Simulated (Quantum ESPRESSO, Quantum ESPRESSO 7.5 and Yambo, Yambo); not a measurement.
## Quasiparticle gap of BeS (F-43m) in Yambo

Wanted: ground state, empty states, screening and self-energy for BeS (F-43m).

Program: Quantum ESPRESSO 7.5 and Yambo 5.3.0. Level of theory: PBE and many-body steps on it, plane waves. Results are calculated unless marked as measured.

The database entry behind the starting cell differs from later determinations by our own check (0.1 to 0.3 % short, probably kX units), so it need not match the best structure at ambient conditions.

## 1. Set-up

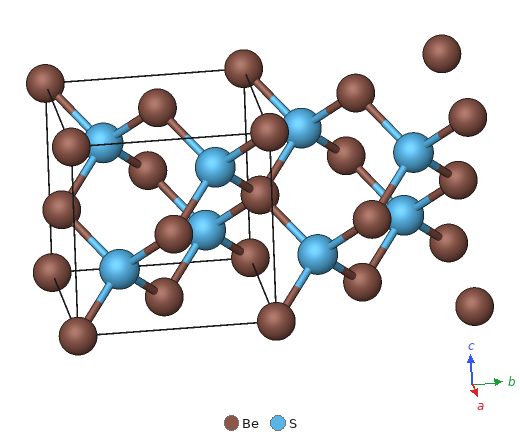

The starting structure, seen slightly off an axis (beryllium brown, sulfur blue). 1×2×1 cells are drawn. This picture shows the conventional cell, with its axes. Bonds to atoms that aren't drawn are left out. Some periodic images of atoms are drawn too.

Coordinates:

```cif
data_structure
_symmetry_space_group_name_H-M 'P 1'
_symmetry_Int_Tables_number 1
_cell_length_a 3.4295
_cell_length_b 3.4295
_cell_length_c 3.4295
_cell_angle_alpha 60.000
_cell_angle_beta 60.000
_cell_angle_gamma 60.000
_cell_volume 28.52
loop_
_atom_site_label
_atom_site_type_symbol
_atom_site_fract_x
_atom_site_fract_y
_atom_site_fract_z
_atom_site_occupancy
Be1 Be 0.00000 0.00000 0.00000 1
S2 S 0.25000 0.25000 0.25000 1
```

The cell and positions come from the Crystallography Open Database and are kept as given unless a step says otherwise.

## 2. Ground state

This step: Quantum ESPRESSO 7.5; DFT, PBE, plane waves, norm-conserving pseudopotentials.

The ground-state density comes first.

The input, pw.in:

```
&control
  calculation = 'scf'
  prefix = 'x'
  outdir = 'o'
  pseudo_dir = 'pseudo'
/
&system
  ibrav = 0
  nat = 2
  ntyp = 2
  ecutwfc = 76.0
  nbnd = 10
  force_symmorphic = .true.
/
&electrons
  conv_thr = 1e-10
  electron_maxstep = 80
  mixing_beta = 0.5
/
ATOMIC_SPECIES
  Be 9.012 Be.upf
  S 32.06 S.upf
CELL_PARAMETERS angstrom
  0.0000000000 2.4250000000 2.4250000000
  2.4250000000 -0.0000000000 2.4250000000
  2.4250000000 2.4250000000 -0.0000000000
ATOMIC_POSITIONS crystal
  Be 0.0000000000 0.0000000000 0.0000000000
  S 0.2500000000 0.2500000000 0.2500000000
K_POINTS automatic
  8 8 8 0 0 0
```

Command:

```bash
> OMP_NUM_THREADS=1 mpirun -n 4 pw.x -nk 4 -in pw.in > pw.out
```

Log:

```text
Program PWSCF v.7.5 starts

     This program is part of the open-source Quantum ESPRESSO suite
     for quantum simulation of materials; please cite
         "P. Giannozzi et al., J. Phys.:Condens. Matter 21 395502 (2009);
         "P. Giannozzi et al., J. Phys.:Condens. Matter 29 465901 (2017);
         "P. Giannozzi et al., J. Chem. Phys. 152 154105 (2020);
     in publications or presentations arising from this work. More details at
     Message from routine setup:
     using ibrav=0 with symmetry is DISCOURAGED, use correct ibrav instead

     G-vector sticks info

     bravais-lattice index     =            0
     lattice parameter (alat)  =       6.4808  a.u.
     unit-cell volume          =     192.4695 (a.u.)^3
     number of atoms/cell      =            2
     number of atomic types    =            2
     number of electrons       =        10.00
     number of Kohn-Sham states=           10
     kinetic-energy cutoff     =      76.0000  Ry
     charge density cutoff     =     304.0000  Ry
     scf convergence threshold =      1.0E-10
     mixing beta               =       0.5000
     number of iterations used =            8  plain     mixing
     Exchange-correlation= PBE
                           (   1   4   3   4   0   0   0)

     celldm(1)=   6.480755  celldm(2)=   0.000000  celldm(3)=   0.000000
     celldm(4)=   0.000000  celldm(5)=   0.000000  celldm(6)=   0.000000

     crystal axes: (cart. coord. in units of alat)
               a(1) = (   0.000000   0.707107   0.707107 )
               a(2) = (   0.707107  -0.000000   0.707107 )
               a(3) = (   0.707107   0.707107  -0.000000 )

     reciprocal axes: (cart. coord. in units 2 pi/alat)
               b(1) = ( -0.707107  0.707107  0.707107 )
               b(2) = (  0.707107 -0.707107  0.707107 )
               b(3) = (  0.707107  0.707107 -0.707107 )
     Pseudo is Norm-conserving, Zval =  4.0
     Generated using ONCVPSP code by D. R. Hamann
     Using radial grid of 1358 points,  4 beta functions with:
     Pseudo is Norm-conserving + core correction, Zval =  6.0
     Generated using ONCVPSP code by D. R. Hamann
     Using radial grid of 1146 points,  6 beta functions with:
     Be                4.00     9.01200     Be( 1.00)
     S                 6.00    32.06000     S ( 1.00)

     24 Sym. Ops. (no inversion) found

   Cartesian axes

     site n.     atom                  positions (alat units)
         1        Be     tau(   1) = (   0.0000000   0.0000000   0.0000000  )
         2        S      tau(   2) = (   0.3535534   0.3535534   0.3535534  )

     number of k points=    29
                       cart. coord. in units 2pi/alat
        k(    1) = (   0.0000000   0.0000000   0.0000000), wk =   0.0039062
        k(    2) = (   0.0883883   0.0883883  -0.0883883), wk =   0.0312500
        k(    3) = (   0.1767767   0.1767767  -0.1767767), wk =   0.0312500
        k(    4) = (   0.2651650   0.2651650  -0.2651650), wk =   0.0312500
        k(    5) = (  -0.3535534  -0.3535534   0.3535534), wk =   0.0156250
        k(    6) = (   0.1767767   0.0000000   0.0000000), wk =   0.0234375
        k(    7) = (   0.2651650   0.0883883  -0.0883883), wk =   0.0937500
        k(    8) = (   0.3535534   0.1767767  -0.1767767), wk =   0.0937500
        k(    9) = (  -0.2651650  -0.4419417   0.4419417), wk =   0.0937500
        k(   10) = (  -0.1767767  -0.3535534   0.3535534), wk =   0.0937500
     [... 17 further rows ...]
        k(   28) = (  -0.7071068   0.1767767  -0.0000000), wk =   0.0468750
        k(   29) = (  -0.7071068   0.3535534   0.0000000), wk =   0.0234375

     Dense  grid:    17153 G-vectors     FFT dimensions: (  36,  36,  36)

     Initial potential from superposition of free atoms

     starting charge       9.9998, renormalised to      10.0000
     Starting wfcs are    6 randomized atomic wfcs +    4 random wfcs

     per-process dynamical memory:    16.4 Mb

     Self-consistent Calculation

     iteration #  1     ecut=    76.00 Ry     beta= 0.50

     Threshold (ethr) on eigenvalues was too large:
     Diagonalizing with lowered threshold

     total energy              =     -50.13849519 Ry
     estimated scf accuracy    <       0.04439726 Ry

     iteration #  2     ecut=    76.00 Ry     beta= 0.50

     total energy              =     -50.13958763 Ry
     estimated scf accuracy    <       0.00657459 Ry

     iteration #  3     ecut=    76.00 Ry     beta= 0.50

     total energy              =     -50.13994227 Ry
     estimated scf accuracy    <       0.00023111 Ry

     iteration #  4     ecut=    76.00 Ry     beta= 0.50

     total energy              =     -50.13996347 Ry
     estimated scf accuracy    <       0.00001712 Ry

     iteration #  5     ecut=    76.00 Ry     beta= 0.50

     total energy              =     -50.13996520 Ry
     estimated scf accuracy    <       0.00000006 Ry

     iteration #  6     ecut=    76.00 Ry     beta= 0.50

     total energy              =     -50.13996530 Ry
     estimated scf accuracy    <       0.00000001 Ry

     iteration #  7     ecut=    76.00 Ry     beta= 0.50

     total energy              =     -50.13996530 Ry
     estimated scf accuracy    <          4.4E-10 Ry

     iteration #  8     ecut=    76.00 Ry     beta= 0.50

     End of self-consistent calculation

          k = 0.0000 0.0000 0.0000 (  2109 PWs)   bands (ev):

   -93.4268  -8.1539   5.5347   5.5347   5.5347  11.1986  11.1986  11.1986
    11.4248  18.1864

          k = 0.0884 0.0884-0.0884 (  2133 PWs)   bands (ev):

   -93.4270  -7.9769   4.3357   5.3359   5.3359  11.1392  11.5533  11.5533
    12.6976  17.5383

          k = 0.1768 0.1768-0.1768 (  2154 PWs)   bands (ev):

   -93.4272  -7.4892   2.2341   4.9391   4.9391  11.0902  12.0948  12.0948
    14.8033  17.3167

          k = 0.2652 0.2652-0.2652 (  2153 PWs)   bands (ev):

     [... further k-points ...]

     highest occupied, lowest unoccupied level (ev):     5.5347    8.6482

!    total energy              =     -50.13996530 Ry
     estimated scf accuracy    <          7.3E-11 Ry

     The total energy is the sum of the following terms:
     one-electron contribution =     -16.21966133 Ry
     hartree contribution      =       7.57529606 Ry
     xc contribution           =     -11.28277223 Ry
     ewald contribution        =     -30.21282779 Ry

     convergence has been achieved in   8 iterations

     XML data file, charge density, pseudopotentials, collected wavefunctions

=------------------------------------------------------------------------------=
   JOB DONE.
=------------------------------------------------------------------------------=
```

Run time: 3.5 s. Hardware: 4 MPI ranks of Arm Neoverse V1, shared host; peak memory 0.2 GiB.

Numbers from this step:

| Item | Value |
| --- | --- |
| total energy | -682.1890 eV |
| gap | 3.113 eV |
| k of the valence top | 0, 0, 0 |
| k of the conduction bottom | 0, -0.5, -0.5 |
| least direct gap | 5.664 eV |

The gap is indirect, with the least direct gap 2.55 eV higher.

## 3. Bands along the symmetry lines

The cheap functional maps the bands first; the places of the edges decide which points the dearer methods must see.

The input, pw.in:

```
&control
  calculation = 'bands'
  prefix = 'x'
  outdir = 'o'
  pseudo_dir = 'pseudo'
/
&system
  ibrav = 0
  nat = 2
  ntyp = 2
  ecutwfc = 76.0
  nbnd = 11
  force_symmorphic = .true.
/
&electrons
  conv_thr = 1e-9
  electron_maxstep = 80
  diago_full_acc = .true.
  diago_thr_init = 5e-6
/
ATOMIC_SPECIES
  Be 9.012 Be.upf
  S 32.06 S.upf
CELL_PARAMETERS angstrom
  0.0000000000 2.4250000000 2.4250000000
  2.4250000000 -0.0000000000 2.4250000000
  2.4250000000 2.4250000000 -0.0000000000
ATOMIC_POSITIONS crystal
  Be 0.0000000000 0.0000000000 0.0000000000
  S 0.2500000000 0.2500000000 0.2500000000
K_POINTS crystal
  50
  0.00000000 0.00000000 0.00000000 1
  -0.06250000 -0.06250000 0.00000000 1
  -0.12500000 -0.12500000 0.00000000 1
  -0.18750000 -0.18750000 0.00000000 1
  -0.25000000 -0.25000000 0.00000000 1
  -0.31250000 -0.31250000 0.00000000 1
  -0.37500000 -0.37500000 0.00000000 1
  -0.43750000 -0.43750000 0.00000000 1
  -0.50000000 -0.50000000 0.00000000 1
  -0.48437500 -0.48437500 0.03125000 1
  -0.46875000 -0.46875000 0.06250000 1
  -0.45312500 -0.45312500 0.09375000 1
  -0.43750000 -0.43750000 0.12500000 1
  -0.42187500 -0.42187500 0.15625000 1
  -0.40625000 -0.40625000 0.18750000 1
  -0.39062500 -0.39062500 0.21875000 1
  -0.37500000 -0.37500000 0.25000000 1
  -0.37500000 0.00000000 0.37500000 1
  -0.32812500 0.00000000 0.32812500 1
  -0.28125000 0.00000000 0.28125000 1
  -0.23437500 0.00000000 0.23437500 1
  -0.18750000 0.00000000 0.18750000 1
  -0.14062500 0.00000000 0.14062500 1
  -0.09375000 0.00000000 0.09375000 1
  -0.04687500 0.00000000 0.04687500 1
  0.00000000 0.00000000 0.00000000 1
  0.00000000 0.00000000 0.06250000 1
  0.00000000 0.00000000 0.12500000 1
  0.00000000 0.00000000 0.18750000 1
  0.00000000 0.00000000 0.25000000 1
  0.00000000 0.00000000 0.31250000 1
  0.00000000 0.00000000 0.37500000 1
  0.00000000 0.00000000 0.43750000 1
  -0.00000000 -0.00000000 0.50000000 1
  -0.06250000 -0.03125000 0.46875000 1
  -0.12500000 -0.06250000 0.43750000 1
  -0.18750000 -0.09375000 0.40625000 1
  -0.25000000 -0.12500000 0.37500000 1
  -0.31250000 -0.15625000 0.34375000 1
  -0.37500000 -0.18750000 0.31250000 1
  -0.43750000 -0.21875000 0.28125000 1
  -0.50000000 -0.25000000 0.25000000 1
  -0.50000000 -0.28125000 0.21875000 1
  -0.50000000 -0.31250000 0.18750000 1
  -0.50000000 -0.34375000 0.15625000 1
  -0.50000000 -0.37500000 0.12500000 1
  -0.50000000 -0.40625000 0.09375000 1
  -0.50000000 -0.43750000 0.06250000 1
  -0.50000000 -0.46875000 0.03125000 1
  -0.50000000 -0.50000000 0.00000000 1
```

Log:

```text
[banner, memory and clock lines left out]
Program PWSCF v.7.5 starts

     Atomic positions and unit cell read from directory:
     o/x.save/

     Message from routine setup:
     using ibrav=0 with symmetry is DISCOURAGED, use correct ibrav instead

     G-vector sticks info

     bravais-lattice index     =            0
     lattice parameter (alat)  =       6.4808  a.u.
     unit-cell volume          =     192.4695 (a.u.)^3
     number of atoms/cell      =            2
     number of atomic types    =            2
     number of electrons       =        10.00
     number of Kohn-Sham states=           11
     kinetic-energy cutoff     =      76.0000  Ry
     charge density cutoff     =     304.0000  Ry
     Exchange-correlation= PBE
                           (   1   4   3   4   0   0   0)

     celldm(1)=   6.480755  celldm(2)=   0.000000  celldm(3)=   0.000000
     celldm(4)=   0.000000  celldm(5)=   0.000000  celldm(6)=   0.000000

     crystal axes: (cart. coord. in units of alat)
               a(1) = (   0.000000   0.707107   0.707107 )
               a(2) = (   0.707107  -0.000000   0.707107 )
               a(3) = (   0.707107   0.707107  -0.000000 )

     reciprocal axes: (cart. coord. in units 2 pi/alat)
               b(1) = ( -0.707107  0.707107  0.707107 )
               b(2) = (  0.707107 -0.707107  0.707107 )
               b(3) = (  0.707107  0.707107 -0.707107 )
     Pseudo is Norm-conserving, Zval =  4.0
     Generated using ONCVPSP code by D. R. Hamann
     Using radial grid of 1358 points,  4 beta functions with:
     Pseudo is Norm-conserving + core correction, Zval =  6.0
     Generated using ONCVPSP code by D. R. Hamann
     Using radial grid of 1146 points,  6 beta functions with:
     Be                4.00     9.01200     Be( 1.00)
     S                 6.00    32.06000     S ( 1.00)

     24 Sym. Ops. (no inversion) found

   Cartesian axes

     site n.     atom                  positions (alat units)
         1        Be     tau(   1) = (   0.0000000   0.0000000   0.0000000  )
         2        S      tau(   2) = (   0.3535534   0.3535534   0.3535534  )

     number of k points=    50
                       cart. coord. in units 2pi/alat
        k(    1) = (   0.0000000   0.0000000   0.0000000), wk =   0.0400000
        k(    2) = (   0.0000000   0.0000000  -0.0883883), wk =   0.0400000
        k(    3) = (   0.0000000   0.0000000  -0.1767767), wk =   0.0400000
[...]
[... 38 further rows ...]
        k(   49) = (   0.0441942  -0.0000000  -0.7071068), wk =   0.0400000
        k(   50) = (   0.0000000   0.0000000  -0.7071068), wk =   0.0400000

     Dense  grid:    17153 G-vectors     FFT dimensions: (  36,  36,  36)

     The potential is recalculated from file :
     o/x.save/charge-density

     Starting wfcs are    6 randomized atomic wfcs +    5 random wfcs

     Band Structure Calculation

     End of band structure calculation

          k = 0.0000 0.0000 0.0000 (  2109 PWs)   bands (ev):

   -93.4267  -8.1539   5.5347   5.5347   5.5347  11.1986  11.1986  11.1986
    11.4248  18.1864  18.1864

          k = 0.0000 0.0000-0.0884 (  2125 PWs)   bands (ev):

   -93.4269  -8.0941   5.2571   5.3666   5.3666  11.0221  11.4573  11.4573
    11.8230  17.5313  18.2685

          k = 0.0000 0.0000-0.1768 (  2137 PWs)   bands (ev):

   -93.4270  -7.9180   4.5703   4.9478   4.9478  10.7484  12.1461  12.1461
    12.5258  16.3599  18.5122

          k =-0.0000 0.0000-0.2652 (  2141 PWs)   bands (ev):

[...]
k = 0.0000 0.0000-0.3536 (  2141 PWs)   bands (ev):

[...]
k = 0.0000-0.0000-0.4419 (  2153 PWs)   bands (ev):

[...]
k =-0.0000 0.0000-0.5303 (  2152 PWs)   bands (ev):

[...]
k = 0.0000-0.0000-0.6187 (  2156 PWs)   bands (ev):

[...]
k = 0.5303-0.0000-0.5303 (  2149 PWs)   bands (ev):

[...]
k = 0.0000 0.0000 0.0000 (  2109 PWs)   bands (ev):

[...]
k = 0.1326 0.0000-0.7071 (  2154 PWs)   bands (ev):

[...]
k = 0.0884-0.0000-0.7071 (  2154 PWs)   bands (ev):

[...]
k = 0.0442-0.0000-0.7071 (  2162 PWs)   bands (ev):

   -93.4271  -6.0035   0.5391   2.8609   2.8640   8.7343  10.5229  18.1817
    18.1888  20.9001  21.2073

          k = 0.0000 0.0000-0.7071 (  2164 PWs)   bands (ev):

   -93.4271  -6.0056   0.5237   2.8962   2.8962   8.6482  10.4528  18.2751
    18.2751  21.0979  21.5538

     XML data file, pseudopotentials, collected wavefunctions
```

Wall time 2.8 s (4 MPI ranks); peak memory 0.18 GiB.

This step gave:

* gap: 3.114 eV
* k of the valence top: 0, 0, 0
* k of the conduction bottom: -0.5, -0.5, 0
* least direct gap: 5.656 eV

The gap is 3.114 eV, as in the run before at this level.

Electronic bands along the path, in eV, zero at the top of the highest filled band; v1 is the highest filled band, c1 the lowest empty one:

| point | v4 | v3 | v2 | v1 | c1 | c2 | c3 | c4 |
| --- | --- | --- | --- | --- | --- | --- | --- | --- |
| Γ | -13.69 | 0.00 | 0.00 | 0.00 | 5.66 | 5.66 | 5.66 | 5.89 |
| X | -11.54 | -5.01 | -2.64 | -2.64 | 3.11 | 4.92 | 12.74 | 12.74 |
| U | -11.55 | -4.55 | -4.09 | -2.19 | 4.36 | 7.50 | 10.53 | 11.34 |
| jump to K | -11.55 | -4.55 | -4.09 | -2.19 | 4.36 | 7.50 | 10.53 | 11.34 |
| Γ | -13.69 | 0.00 | 0.00 | 0.00 | 5.66 | 5.66 | 5.66 | 5.89 |
| L | -12.08 | -5.78 | -1.03 | -1.03 | 5.48 | 6.55 | 6.55 | 11.22 |
| W | -11.49 | -4.24 | -3.86 | -3.34 | 6.46 | 8.08 | 8.44 | 8.84 |
| X | -11.54 | -5.01 | -2.64 | -2.64 | 3.11 | 4.92 | 12.74 | 12.74 |

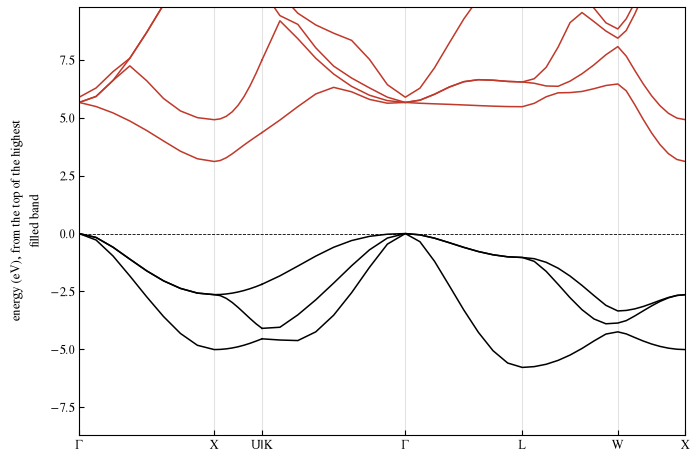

Electronic bands along the path; lines of filled and empty bands in two colours.

(Continued in part 2 of 3.)

[Paths, hosts, dates, memory and timing lines, banners, echoed tables and standing remarks are left out of the program output.]

[Logs are printed without paths, hosts, clocks, repeated set-up lines and the standing remarks that a program may print on its own settings, such as how far it seeks lower states.]

[Runs of the session that timed out or met a known fault of the program may be left out.]

[Hosts, paths, dates, database ids (printed as entryN), source tags and the programs' standing remarks are cut or masked in the printed files.]
